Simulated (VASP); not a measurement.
# Atomic motion in the optical modes of IrO₂

IrO₂ in the tetragonal space group P4₂/mnm, with a = 4.485 Å and c = 3.165 Å. Drawn are two of the zone-centre modes. The arrows give direction and relative size of each atom's displacement. Modes computed with PBEsol in VASP (8 × 8 × 12 k-points), at the computed lattice constants.

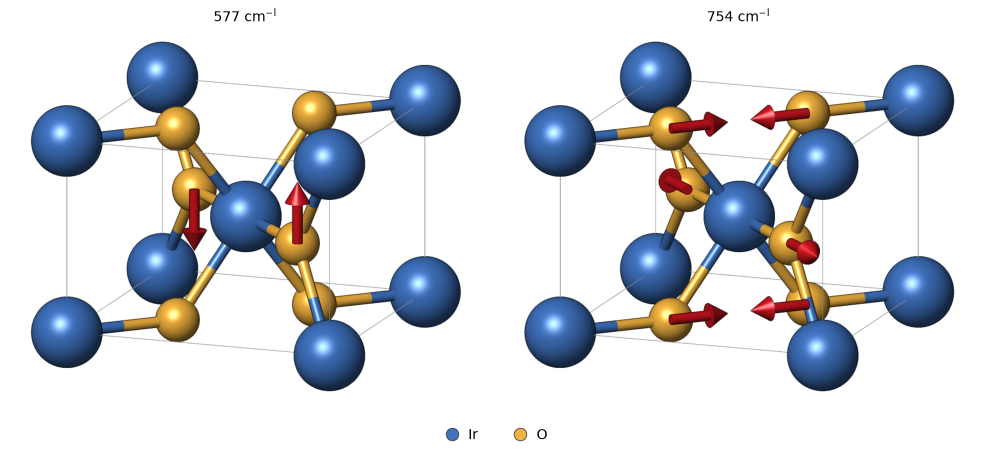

The mode at 577 cm⁻¹ is twofold, so the motion can also point elsewhere; in it the Ir atoms stay at rest and the O atoms move. The mode at 754 cm⁻¹: the Ir atoms stay at rest and the O atoms move.

Measured cost: 8.7 min on 8 MPI ranks of AMD EPYC 7R43 (Zen 3), shared host (VASP, finite displacements, PBEsol, IrO2, 6 atoms, k-mesh 8×8×12, cutoff 520 eV).
